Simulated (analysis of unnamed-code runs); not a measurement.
# Polaron hop: hole on V in VF₃

In VF₃ (P1̄) one electron was removed, and the hole traps itself on a V atom with the lattice distorted round it. The picture follows the energy (PBEsol+U, 64 atoms) while all atoms move in a straight line from the structure with the hole on one atom to that with it on another, 5.1 Å away, keeping the lowest state found at each point.

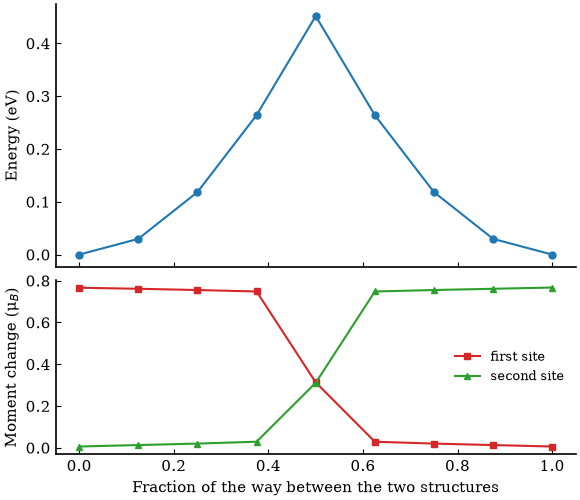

The energy rises to 0.45 eV halfway, and both ends are alike. At the start the hole sits on the first V atom, whose moment differs from that in the host by 0.77 μB; at the end it sits on the second. At the top both atoms share it (0.31 and 0.31 μB). The straight line between the structures isn't the lowest path, and only a few of its points were run, so this is a rough figure for the barrier. Both the trapping and the barrier depend on the U that was chosen. The host's structure is taken as given; whether VF₃ has it at room conditions isn't tested.

Values given without a source come from calculations.

Wall times in the study that this comes from, which may hold more runs than are used here (PBEsol+U, spin-polarised, VF3, cutoff 420 eV), all on 4 threads of Arm Neoverse V2, shared host:

| run | atoms | charge | k-mesh | runs | wall time |
| --- | --- | --- | --- | --- | --- |
| cell relaxation | 8 | 0 | 7×7×6 | 1 | 4.6 min |
| relaxation of atoms | 64 | 0 | 1×1×1 | 1 | 2.8 min |
| relaxation of atoms | 64 | +1 | 1×1×1 | 2 | 3.6 to 3.9 min each |
| SCF, from a saved state | 64 | +1 | 1×1×1 | 10 | 42 s to 7.8 min each |
| SCF | 64 | +1 | 1×1×1 | 1 | 4 min |

Each time is that of one step. Some steps read the files of earlier runs, which need not all be listed here.
